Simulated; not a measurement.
# Charge state +1 of Li_i (void) in Al2O3 (R-3c), part 2 of 2

How does the lattice of Al2O3 (R-3c) respond to Li_i (void) at charge +1, and which states lie at the filling edge? The model is a cell of 80 host atoms with 1 Li put in.

Plane-wave PAW DFT, PBEsol; relaxation and single points of a defect supercell at fixed charge in a uniform background.

So far: The starting structure; Relaxation, PBEsol.

### 3. Single point on the relaxed structure

Level of this step: plane-wave PAW DFT, PBEsol; single point of a charged defect supercell on the structure relaxed with PBEsol; PAW set soft_1.

Defect states can disperse in a cell of this size, so the energy is taken again at a 2×2×2 shifted mesh, on the relaxed structure. This run also reports how far each state near the gap is spread.

The sampling is now a 2×2×2 shifted mesh.

qp1.point/input.yaml reads:

```yaml
crystal:
  checkpoint: "../qp1.relax.run"
  host: checkpoint
total_charge: 1
basis:
  ecutwfc: 420
  xc_grid: 2
hamiltonian:
  xc: pbesol
  pseudopotentials: { kind: paw, paw: { folder: soft_1 }, xc_functional: pbe }
kpoints:
  mp_grid: { grid: [2, 2, 2], shift: [0.5, 0.5, 0.5] }
scf:
  occupations: { method: fermi_dirac, width: 0.01 }
  max_iter: 80
output:
  forces: true
  eigenvalues: true
  charged_corrections:
    epsilon: [3.29, 3.29, 3.26]
    static_epsilon: [9.66, 9.66, 11.75]
    defect_position: [0.494839, 0.495925, 0.009237]
  eigenstates: { localisation: true }
  populations: true
  band_densities: [{ bands: [v1, v1] }, { bands: [c1, c1] }]
  write_density: true
  write_potential: true
  volumetric_format: npy
  elf: true
checkpoint:
  read: "../qp1.relax.run"
  write: "../qp1.point.run"
  compress: false
  write_wavefunctions: false
  write_every: 100000
```

Run with:

```sh
> dft run input.yaml --threads 4 --pin off --max-ram 7536MiB --backend cpu --events-out ev --progress --plain --runs-dir out
```

Numbers of over 12 decimals in the logs are rounded to 6 here.

The log of the run:

```text
[...]
crystal.checkpoint: the structure is that of <dir>, a `relax` run, at its step 5: its result, under pbesol at a charge of 1 e; 81 atoms read, 0 with a starting moment; crystal.structure_sha256 for this input is
[...]
Crystal: 81 atoms, lattice volume = 684.717 Å³
Basis set: ecut = 420 eV, 13355 PW (Γ), exchange–correlation on 144×144×144 points (8 copies of the dense FFT grid, shifted against one another)
Bands: 274, of which v1, the nominal top of the filled ones, is band 193 counted from 1 (192 counted from 0)
Symmetry: 1 space group operations
[...]
k-points: 4 of 8 (time reversal used)
[...]
iter 1 solved again at ethr=1.81e-7 eV; its pass at ethr=3.10e-3 eV (dr2=6.98e-4 eV) is discarded
[...]
SCF iter   6: F=-44044.818489 eV  HF=-44044.818489 eV  |F-HF|=1.59e-9  |Δ(HF+E_count)|=   2.97e-8  Δρ=1.15e-6  dr2=6.90e-9  ethr=2.59e-11  ⟨swp⟩=7.2  Hψ=5237  notcnv=0
SCF 1 converged in 6 iterations: F = -44044.818489 eV  dr2 = 6.90e-9
[...]
SCF converged after 6 iterations
Free energy (F): -44044.818489 eV
[...]
Internal energy: -44044.818489 eV  (E = F + TS)
E sigma→0 (E₀):  -44044.818489 eV
Fermi energy:    10.728726 eV
[...]
--- Forces (eV/Å), atoms counted from 1 ---
  atom   1  Al     0.00011207    -0.00225931     0.00428056
  atom   2  Al    -0.00062004    -0.00006214    -0.00530066
  [... 7 atoms left out ...]
  atom  10  O     -0.00924561     0.00349313    -0.00363083
  [... 1 atom left out ...]
  atom  12  Al    -0.00072471    -0.00034336    -0.00606505
  [... 15 atoms left out ...]
  atom  28  O     -0.00142005     0.01052009     0.00405963
  [... 7 atoms left out ...]
  atom  36  O      0.00762541     0.00636539    -0.00327754
  [... 10 atoms left out ...]
  atom  47  O     -0.00793105    -0.00633359     0.00320199
  [... 11 atoms left out ...]
  atom  59  O      0.00207102    -0.01069307    -0.00373491
  [... 3 atoms left out ...]
  atom  63  Al     0.00002535    -0.00054302     0.00607728
  [... 11 atoms left out ...]
  atom  75  O      0.00944662    -0.00369939     0.00430108
  [... 5 atoms left out ...]
  atom  81  Li     0.00065931     0.00130564     0.00010893
  max |Σ_I F_I| component: 6.40e-7 eV/Å
[...]
F Makov-Payne    = n/a  (the rows are of the electrons' constant alone; dft place-levels tells what screens the charge)
[...]
--- Band table (eV) ---
[...]
[... further k-points left out ...]
--- Löwdin populations: 81 sites ---
  site symbol       q [e]
     0     Al      1.7509
     1     Al      1.7360
  [... 7 atoms left out ...]
     9      O      6.7896
  [... 1 atom left out ...]
    11     Al      1.8301
  [... 15 atoms left out ...]
    27      O      6.7896
  [... 7 atoms left out ...]
    35      O      6.7895
  [... 10 atoms left out ...]
    46      O      6.7896
  [... 11 atoms left out ...]
    58      O      6.7895
  [... 3 atoms left out ...]
    62     Al      1.8301
  [... 11 atoms left out ...]
    74      O      6.7895
  [... 5 atoms left out ...]
    80     Li      2.1019
  spilling = 0.007899 (of n_electrons = 386.000000)
--- Band densities, each state counted as filled ---
  window                                       electrons  max residual (eV)  cut levels
  bands: [v1, v1]                               2.000000             2.0e-9           1
  bands: [c1, c1]                               2.000000             2.7e-4           0
```

The job ended after 79 s (4 threads of Arm Neoverse V1, shared host; peak memory 3.6 GiB).

The column dr2 measures how far the density is from self-consistency, as an energy; F and HF (Harris–Foulkes) agree once it is small.

Under PBEsol at a 2×2×2 shifted mesh the largest force component on this structure is 0.01 eV/Å.

From eigenstates.tsv, first k-point; energies on the run's zero. The participation number counts the atoms that a state is spread over, of 81; bands count from 0.

```tsv
spin	band	energy (eV)	occupation	participation	largest share on	share
both	187	7.313	2.00	38.5	O29	0.06
both	188	7.315	2.00	39.1	O18	0.04
both	189	7.349	2.00	38.8	O38	0.07
both	190	7.349	2.00	38.8	O30	0.07
both	191	7.522	2.00	50.5	O37	0.03
both	192	7.522	2.00	50.5	O29	0.03
both	193	13.928	0.00	80.1	O6	0.01
both	194	15.378	0.00	79.8	O15	0.02
both	195	16.256	0.00	53.7	Li81	0.04
both	196	16.498	0.00	60.8	Al4	0.02
both	197	16.643	0.00	66.7	Al44	0.03
```

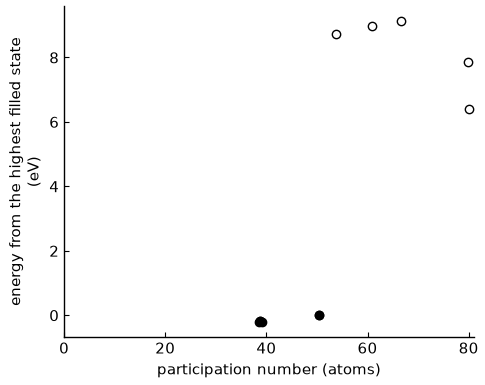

States next to the filling edge at the first k-point: energy against spread. Filled marks are occupied, open marks empty.

Under PBEsol at the first k-point of a 2×2×2 shifted mesh, the highest filled state is spread over 50 of 81 atoms, and the lowest empty one, 6.41 eV above it, is spread over 80 of 81 atoms.

Valence electrons by atom (Löwdin), nearest atoms first, with the excess over far atoms of the same element, which can also hold differences between inequivalent host sites (the log counts sites from 0):

```tsv
atom	distance from the centre (Å)	electrons	excess
Li81	0.08	2.102	-
O10	1.89	6.790	0.020
O47	1.89	6.790	0.020
O28	1.94	6.790	0.020
O59	1.95	6.790	0.020
O36	2.00	6.790	0.020
O75	2.00	6.790	0.020
Al63	2.15	1.830	0.095
```

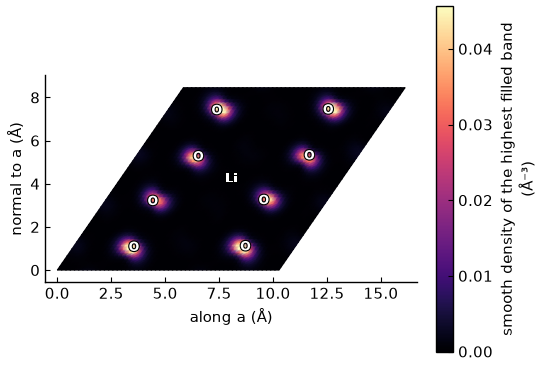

Smooth density of the highest filled band in the ac plane at fractional y = 0.496, through the centre, with atoms of O and Li within 0.45 Å of it.

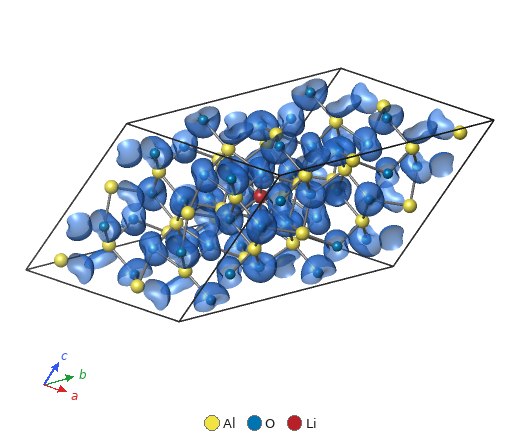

Surface of smooth density of the highest filled band = 0.0062 Å⁻³, which holds about 70 % of the integral of its size. Bonds to atoms that aren't drawn are left out.

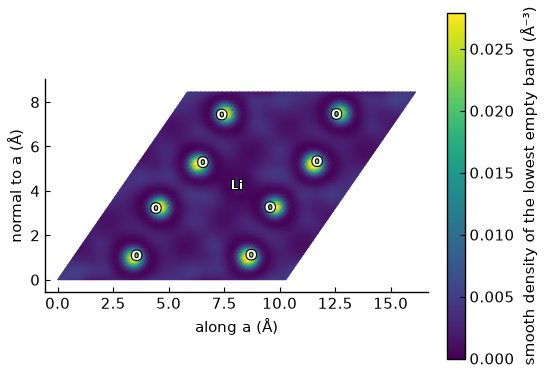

Smooth density of the lowest empty band in the ac plane at fractional y = 0.496, through the centre, with atoms of O and Li within 0.45 Å of it.

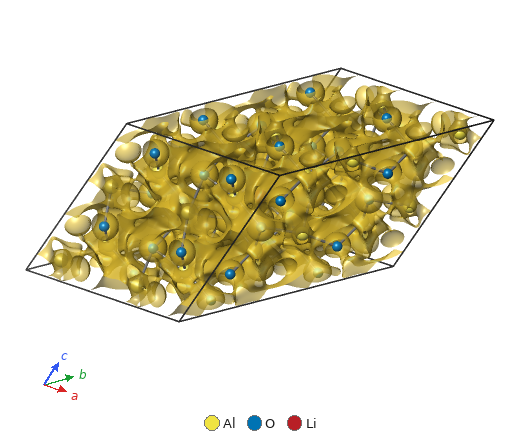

Surface of smooth density of the lowest empty band = 0.0026 Å⁻³, which holds about 70 % of the integral of its size. Bonds to atoms that aren't drawn are left out.

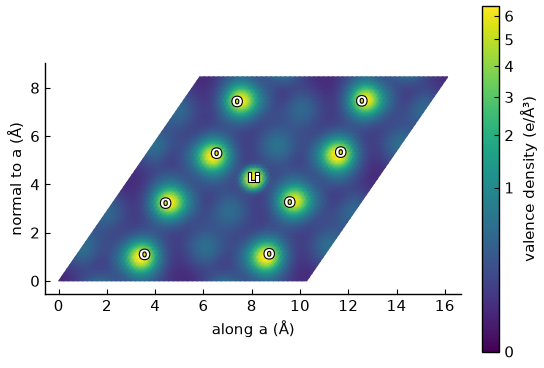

Valence density in the ac plane at fractional y = 0.496, through the centre, with atoms of O and Li within 0.45 Å of it. It is the smooth field of the valence electrons, not physical close to the nuclei. The colour scale is stretched toward low values.

From the caveats of place-levels on the PBEsol run of this state at a 2×2×2 shifted mesh, each cut to its opening words:

- charge +1: it parts from the run at its places by a charge that spreads by about 3.8 Å along one vector (1.4 Å or more is wide), by its potential at epsilon [3.29, 3.29, [...]
- charge +1: its displacements don't fall off away from the defect: farther atoms stand 0.017 Å off the host's places

### 4. What came out

| Item | Value |
| --- | --- |
| charge | +1 |
| total moment | none, the run has no spin polarisation |
| energy gained in the first finished relaxation of this state as set up | 3.43 eV, from the start as set up |
| largest displacement from the places given at the start | 0.22 Å |
| neighbours of Li81 | O 1.94, O 1.94, O 1.94, O 1.94, O 1.94, O 1.94 Å |
| highest filled state at the first k-point | spread over 50 of 81 atoms |
| lowest empty state at the first k-point | 6.41 eV above it, spread over 80 of 81 atoms |

**Reading.** At charge +1 the cell relaxes by 3.43 eV from its start (a figure that depends in part on that start) in its first finished relaxation; after the last one (PBEsol) atoms stand up to 0.22 Å from the places given at the start; at the first k-point the highest filled state is spread over 50 of 81 atoms and the lowest empty one lies 6.41 eV above it. place-levels (PBEsol) holds charge +1 at 0 μB, and puts (+1/0) at 6.06 eV (with band filling) above the valence top, with a gap of 6.04 eV. The energy fell by 3.426 eV from the randomly displaced start; against the sites as typed, Al12 ends farthest off, by 0.22 Å, once the mean shift is taken out. Against a neutral run at the same places, place-levels reads the difference in charge as wide (3.81 Å where it is widest against the cell, wide from 1.36 Å); the carrier so read can be that of either run. Limits: PBEsol makes the gap too small and tends to spread out bound carriers.

[Logs are printed without paths, hosts, clocks, repeated set-up lines and the standing remarks that a program may print on its own settings, such as how far it seeks lower states.]

[Hosts, paths, dates, database ids (printed as entryN), source tags and the programs' standing remarks are cut or masked in the printed files.]

[A defect's name tells the site on which it was built; relaxed atoms can leave that site.]

[For some hosts the program warned that the k-mesh of the response run may be too coarse for force constants and the static dielectric constant; such warnings are not shown here.]
